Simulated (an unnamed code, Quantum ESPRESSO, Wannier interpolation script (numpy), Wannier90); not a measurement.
# MnSi: Hall conductivities by two programs, part 2 of 2

The same cell of MnSi goes through two programs. Which numbers are robust?

unnamed code, and Quantum ESPRESSO with Wannier90; PBE, plane waves, spinors with spin–orbit coupling; Wannier interpolation.

So far, Hall vector (S/cm): step 4 (interpolation on dense meshes) -102.

The database entry behind the starting cell differs from later determinations by our own check (0.1 to 0.3 % short, probably kX units), so it need not match the best structure at ambient conditions.

## Step 7: The interface to Wannier90

Level of this step: PBE plane-wave DFT on spinors with spin-orbit coupling, PseudoDojo norm-conserving fully relativistic potentials; Wannier functions (Quantum ESPRESSO).

Overlaps between neighbouring points give spreads and the position operator; the spin matrices serve the spin current.

File pw2wan.in:

```
&inputpp
  outdir = './tmp', prefix = 'w', seedname = 'w'
  write_mmn = .true., write_amn = .true., write_spn = .true., spn_formatted = .true.
/
```

Launch:

```
$ OMP_NUM_THREADS=1 mpirun -n 8 pw2wannier90.x -in pw2wan.in > pw2wannier90.out
```

Output:

```text
[excerpt: banner, timings and solver notes left out]
[banner, memory and clock lines left out]
     Reading nscf_save data
     ./tmp/w.save/
     IMPORTANT: XC functional enforced from input :
     Exchange-correlation= PBE
                           (   1   4   3   4   0   0   0)
     Any further DFT definition will be discarded
     Please, verify this is what you really want
     Reading collected, re-writing distributed wavefunctions
      Spin CASE ( non-collinear )
  Wannier mode is: standalone
  -----------------
  *** Reading nnkp
  -----------------
[...]
0.138000    0.138000    0.138000  1  1  1    1.000000
[... cut ...]
  *** Compute  A projections
  Number of local k points =       27
  AMN calculated
  ---------------
  *** Compute  M
  ---------------
  Number of local k points =       27
  MMN calculated
  ------------------
  *** Compute  Spin
  ------------------
  Number of local k points =       27
  SPIN calculated
  *** Orbital terms are not computed
  *** SHC terms are not computed
  ----------------
  *** Write bands
  ----------------
  *** Plot info is not printed
  *** Parity info is not printed
  ------------
  *** Stop pp
  ------------
     Internal routines:
     Internal routines:
```

## Step 8: Wannier90

The subspace is chosen for smoothness across the zone with the frozen states kept; with no localisation steps the functions are the projections of the trial orbitals on that subspace.

File w.win:

```
num_wann = 104
num_bands = 210
exclude_bands = 1-32
dis_win_max = 55.01
dis_froz_max = 17.84
dis_num_iter = 100
dis_conv_tol = 1e-7
dis_mix_ratio = 0.8
num_iter = 0
conv_tol = 1e-6
conv_window = 4
num_print_cycles = 50
guiding_centres = true
spinors = true
spn_formatted = true
write_u_matrices = true
begin projections
f=0.138000,0.138000,0.138000:s;p;d
f=0.362000,0.862000,0.638000:s;p;d
f=0.638000,0.362000,0.862000:s;p;d
f=0.862000,0.638000,0.362000:s;p;d
f=0.846000,0.846000,0.846000:s;p
f=0.654000,0.154000,0.346000:s;p
f=0.346000,0.654000,0.154000:s;p
f=0.154000,0.346000,0.654000:s;p
end projections
begin unit_cell_cart
ang
 4.54800000 0.00000000 0.00000000
 0.00000000 4.54800000 0.00000000
 0.00000000 0.00000000 4.54800000
end unit_cell_cart
begin atoms_frac
Mn 0.13800000 0.13800000 0.13800000
Mn 0.36200000 0.86200000 0.63800000
Mn 0.63800000 0.36200000 0.86200000
Mn 0.86200000 0.63800000 0.36200000
Si 0.84600000 0.84600000 0.84600000
Si 0.65400000 0.15400000 0.34600000
Si 0.34600000 0.65400000 0.15400000
Si 0.15400000 0.34600000 0.65400000
end atoms_frac
mp_grid = 3 3 3
begin kpoints
 0.0000000000 0.0000000000 0.0000000000
 0.0000000000 0.0000000000 0.3333333333
 0.0000000000 0.0000000000 0.6666666667
 ... (the rest of the uniform mesh)
end kpoints
```

Launch:

```
$ OMP_NUM_THREADS=1 mpirun -n 8 wannier90.x w > wannier90.out
```

Output:

```text
[excerpt: banners, tables of k-points and intermediate centres left out]
                                    SYSTEM
                                    ------
                              Lattice Vectors (Ang)
                    a_1     4.548000   0.000000   0.000000
                    a_2     0.000000   4.548000   0.000000
                    a_3     0.000000   0.000000   4.548000
                   Unit Cell Volume:      94.07221  (Ang^3)
                        Reciprocal-Space Vectors (Ang^-1)
                    b_1     1.381527   0.000000   0.000000
[...]
 All done: wannier90 exiting
```

Wannier90's subspace iteration was stopped at its cap, which is common practice; the check of the interpolation is the first test of the model.

Numbers from this step:

| Property | Result |
| --- | --- |
| gauge-invariant spread | 69.56 Å² |
| diagonal spread | 0.01065 Å² |
| off-diagonal spread | 61.43 Å² |
| total spread | 131.0 Å² |

Interpolated by postw90 (geninterp) along a path through the zone, the model misses the run's bands near the Fermi energy by 14 meV r.m.s. (84 meV at most).

## Step 9: Berry-phase sums

The same sums are made on Wannier90's model.

A script takes Wannier90's subspace and gauge as they are, with no iterations of its own, and reads the exact spin matrices. Pairs of states closer than 0.02 eV are damped in the spin and orbital sums (the key broadening serves the optics alone). Meshes are rounded to multiples of the Wannier mesh, and the results are averaged over the point group, which imposes its zeros and equalities. The key l_leaves_out drops the listed p shells from the orbital operator. Vectors are given as (σ_yz, σ_zx, σ_xy). The axis is that of the majority spin, which the programs print as a positive magnetization (up less down electrons); the magnetic moment of electrons points against their spin, so papers that count along it give the other sign.

File berry.in:

```
seed = w
model = wannier90
reduce_mesh = true
fermi_energy = 15.84415
temperature = 300
threads = 8
electrons = 44
moments = 0.623 0.623 0.623  0.624 0.623 0.623  0.623 0.624 0.623  0.623 0.623 0.624  -0.030 -0.030 -0.030  -0.030 -0.030 -0.030  -0.030 -0.030 -0.030  -0.030 -0.030 -0.030
meshes = 12 12 12  27 27 27  39 39 39
outer_window = 2.74 55.01
frozen_window = 2.74 17.84
l_leaves_out = 2 5 8 11  # p shells of the metals
broadening = 0.1
plane = -0.5 -0.0 -0.5  1 0 0  0 0 1
plane_points = 61
node_window = 0.2
node_mesh = 10
```

Launch:

```
$ python berry.py berry.in
```

Output:

```text
Wannier interpolation of Berry-phase quantities

 bands 210, functions 104, k-points 27 (3 3 3), neighbours 6
 states in the outer window: 202 to 209; frozen: 54 to 55
 subspace: Omega_I = 69.5603 A^2 [...]; least singular value of the projections 2.74e-01; [...]; share on the trial orbitals 0.9450
 total spread 131.0045 A^2
   n      centre (A)                     spread (A^2)
   1    0.6208    0.6207    0.6207     2.0197
   2    0.6211    0.6211    0.6211     2.0287
   3    0.5531    0.6879    0.6839     1.9459
   4    0.5508    0.6883    0.6820     1.9632
   5    0.6836    0.5531    0.6876     1.9459
   6    0.6823    0.5508    0.6886     1.9633
[...]
sums are averaged over 3 operations of the point group (0 with time reversal)
 Fermi level of the model for 44 electrons at 300 K: 15.8111 eV (-33 meV from the typed one)
 model ready after 30 s

 anomalous Hall conductivity at the Fermi level (S/cm)
   mesh            T = 0: yz          zx          xy    |  T: yz          zx          xy       seconds   points summed
   12   12   12        -83.2       -83.2       -83.2  |      -112.5      -112.5      -112.5      11.0      1728
   27   27   27       -123.1      -123.1      -123.1  |       -91.7       -91.7       -91.7      41.3      6723
   39   39   39        -83.5       -83.5       -83.5  |       -98.3       -98.3       -98.3     118.0     20007
 mesh 12 12 12: spin Hall z:xy x:yz y:zx     -22.8     -22.8     -22.8; orbital    1849.6    1849.6    1849.6; Nernst  -0.840  -0.840  -0.840
 mesh 27 27 27: spin Hall z:xy x:yz y:zx     -20.7     -20.7     -20.7; orbital    1845.0    1845.0    1845.0; Nernst  -0.212  -0.212  -0.212
 mesh 39 39 39: spin Hall z:xy x:yz y:zx     -20.9     -20.9     -20.9; orbital    1846.6    1846.6    1846.6; Nernst  -0.192  -0.192  -0.192
 largest part removed by the averaging on the shifted mesh 12 12 12 (noise of model and mesh): ahc 98, shc 12, ohc 101

 at the Fermi level, T = 300 K: states below 44.000, density of states 3.838 /eV a cell
 anomalous Nernst conductivity yz zx xy (A/(m K)):    -0.192    -0.192    -0.192
 plasma energies xx yy zz (eV):    2.270    2.270    2.270
 spin moment of the model (muB):    2.315    2.315    2.315
 orbital moment about the atoms (muB):   0.0712   0.0712   0.0712
 spin Hall conductivity ((hbar/e) S/cm); rows current, columns field
   x        -0.1      -26.6       16.7
            17.8       -1.2      -20.9
           -29.5       42.8        1.3
   y         1.3      -29.5       42.8
            16.7       -0.1      -26.6
           -20.9       17.8       -1.2
   z        -1.2      -20.9       17.8
            42.8        1.3      -29.5
           -26.6       16.7       -0.1
 orbital (atom-centred) Hall conductivity ((hbar/e) S/cm); rows current, columns field
   x         0.5        1.1       -0.8
           -12.3        7.3     1846.6
            10.1    -1953.4       -2.5
   y        -2.5       10.1    -1953.4
            -0.8        0.5        1.1
          1846.6      -12.3        7.3
   z         7.3     1846.6      -12.3
         -1953.4       -2.5       10.1
             1.1       -0.8        0.5
 Berry curvature dipole D_ab:   0.0711   0.0682   0.0915   0.0915   0.0711   0.0682   0.0682   0.0915   0.0711

[...]
curvature map on 61 x 61 points: largest |Omega| x y z (A^2)      108.7       16.3       87.5

 touching points of neighbouring bands within 0.2 eV: 40 found (91 s; the search isn't exhaustive)
    k (fractional)              lower band  E-EF (eV)  Chern number
   0.2149   0.2109   0.2125       44       0.135 line or unresolved
   0.4974   0.4904  -0.4572       41      -0.007 line or unresolved
  -0.0667  -0.2845   0.3233       45       0.126 line or unresolved
  -0.2847   0.3232  -0.0676       45       0.126 line or unresolved
   0.3234  -0.0675  -0.2846       45       0.126 line or unresolved
   0.5000   0.4999  -0.4994       43       0.066 line or unresolved
  -0.1718  -0.2955   0.3073       45       0.131 line or unresolved
  -0.2955   0.3077  -0.1681       45       0.130 line or unresolved
   0.3072  -0.1702  -0.2957       45       0.130 line or unresolved
  -0.2837  -0.2842  -0.2844       45       0.140 line or unresolved
   0.4208   0.4913  -0.0626       45      -0.156 line or unresolved
   0.2300   0.0429  -0.2618       44       0.109 line or unresolved
   0.0405  -0.2619   0.2302       44       0.109 line or unresolved
  -0.2620   0.2294   0.0406       44       0.109 line or unresolved
   0.4080   0.4080   0.4080       42      -0.088       +1
  -0.4679  -0.4697  -0.3871       44       0.093       +1
  -0.3870  -0.4678  -0.4697       44       0.093       +1
  -0.4697  -0.3871  -0.4678       44       0.093       +1
  -0.3663   0.2403  -0.3568       44      -0.048       -1
  -0.3568  -0.3663   0.2403       44      -0.048       -1
   0.2404  -0.3568  -0.3663       44      -0.048       -1
  -0.2320  -0.3578  -0.3686       44      -0.051       -1
  -0.3686  -0.2321  -0.3578       44      -0.051       -1
  -0.3578  -0.3686  -0.2321       44      -0.051       -1
   0.3245   0.3245   0.3245       44       0.019       +1
   0.2343  -0.3629   0.3693       44      -0.059       -1
   0.3691   0.2345  -0.3628       44      -0.059       -1
  -0.3628   0.3691   0.2345       44      -0.059       -1
  -0.3643   0.3708  -0.2261       44      -0.062       -1
   0.3707  -0.2260  -0.3643       44      -0.062       -1
  -0.2262  -0.3642   0.3706       44      -0.062       -1
  -0.4547  -0.4658   0.3794       44       0.085       +1
   0.3794  -0.4546  -0.4658       44       0.085       +1
  -0.4657   0.3791  -0.4546       44       0.084       +1
  -0.2562   0.3998   0.1491       45       0.166 line or unresolved
   0.4011   0.1490  -0.2558       45       0.167 line or unresolved
   0.3913   0.4064  -0.4191       42      -0.099       +1
   0.4064  -0.4191   0.3914       42      -0.099       +1
  -0.4191   0.3912   0.4064       42      -0.099       +1
  -0.4992  -0.4992  -0.4992       42       0.064 line or unresolved

 done after 349 s
```

Wall time 5.8 min (8 threads); peak memory 1.3 GiB; 28 min of CPU time.

Counting electrons on the dense mesh moves the Fermi energy by -33 meV from the typed one; the mesh and smearing of the self-consistent run and the miss of the model all enter. All sums of the script use the moved value.

The model follows the run's bands within 1.5 eV of the Fermi energy to 14 meV r.m.s. and 84 meV at worst, inside the 50 and 400 meV that were set as limits.

On the meshes from coarse to fine the Hall conductivity along the spin axis at 300 K reads -195, -159 and -170 S/cm. The last step changes it by about 7 %.

## Step 10: Side by side

Potentials: norm-conserving in the unnamed code, norm-conserving in Quantum ESPRESSO (the same PseudoDojo files). Cutoffs 910 and 979.6 eV, self-consistent meshes 4×4×4 and 4×4×4, smearing 0.05 and 0.05 eV.

```csv
quantity,unnamed code,Quantum ESPRESSO
Hall conductivity along the spin axis (S/cm),-177,-170
"miss along the path near the Fermi energy, r.m.s. (eV)",0.01713,0.0144
```

The runs together, line yz. The anomalous Hall conductivity, yz by shift of the Fermi energy, zero at the neutral filling:

```csv
shift of the Fermi energy (eV),unnamed code (S/cm),Quantum ESPRESSO (S/cm)
-1.4,-21.3,214
-1.2,140,186
-1.0,5.7,-31.2
-0.8,-71.9,-57.7
-0.6,-107,-98.3
-0.4,-187,-165
-0.2,-116,-139
0.0,-102,-98.3
0.2,13.7,-22.8
0.4,19.8,22.3
0.6,-1.40,-12.9
0.8,0.2,34.4
1.0,11.8,15.4
1.2,1.90,-27.3
1.4,-26.0,-26.6
```

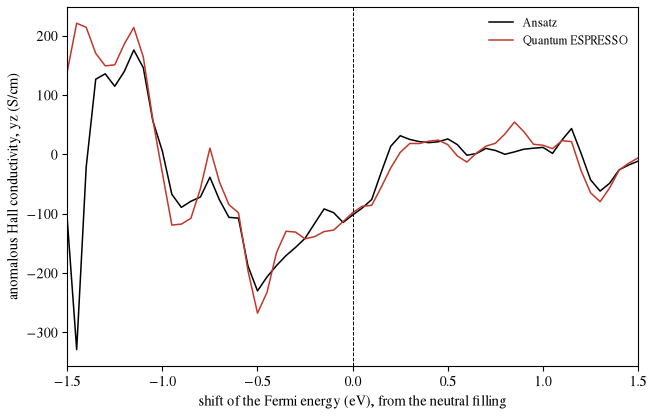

Anomalous Hall conductivity, yz, plotted against shift of the Fermi energy.

## Step 11: What came out

```
Hall conductivity along the spin axis, unnamed          : -177 S/cm
Hall conductivity along the spin axis, Quantum ESPRESSO : -170 S/cm
```

What this shows: The Hall conductivities, -177 and -170, differ by 4.0 % of the larger, which lies inside the last mesh step of the sums (20), so no difference between the programs is shown. In doubt for the unnamed code: the Hall value (not converged in the mesh; on the coarsest mesh the averaging over the point group removed a part that isn't small against it). A shift of the Fermi energy by ±0.1 eV moves the largest component of the unnamed-code model between -115 and -76.1 S/cm. In doubt for Quantum ESPRESSO: the Hall value (on the coarsest mesh the averaging over the point group removed a part that isn't small against it). Over the scan the two curves (yz) lie furthest apart at a shift of -1.45 eV (-329 against 221), which is 167 % of the larger curve's peak. Both models are summed by one script on like meshes, so this tests the states and the Wannier functions, not the sum. The spin operators differ too: projected for the unnamed code, exact for Quantum ESPRESSO. The self-consistent runs give net moments of 4.15 and 4.17 μB a cell. No headline spin Hall value is taken, since the listed components don't have their spin along these moments. Only the intrinsic part is computed; wherever there are carriers, scattering adds side-jump and skew parts of either sign. The moments ended far under the typed ones, so the state and its Hall response may hang strongly on the settings.

[Logs and program files are shortened in this print: banners, set-up blocks, solver, clock and traceback lines can be left out without a mark of their own.]

[Logs are printed without paths, hosts, clocks, repeated set-up lines and the standing remarks that a program may print on its own settings, such as how far it seeks lower states.]

[Hosts, paths, dates, database ids (printed as entryN), source tags and the programs' standing remarks are cut or masked in the printed files.]

[Where a cell is said to come from a database of computed structures, the database is the Materials Project.]

[Lattice constants of own cells that a recipe calls measured were typed without a cited source.]

[This study's Quantum ESPRESSO runs used version 7.5.]
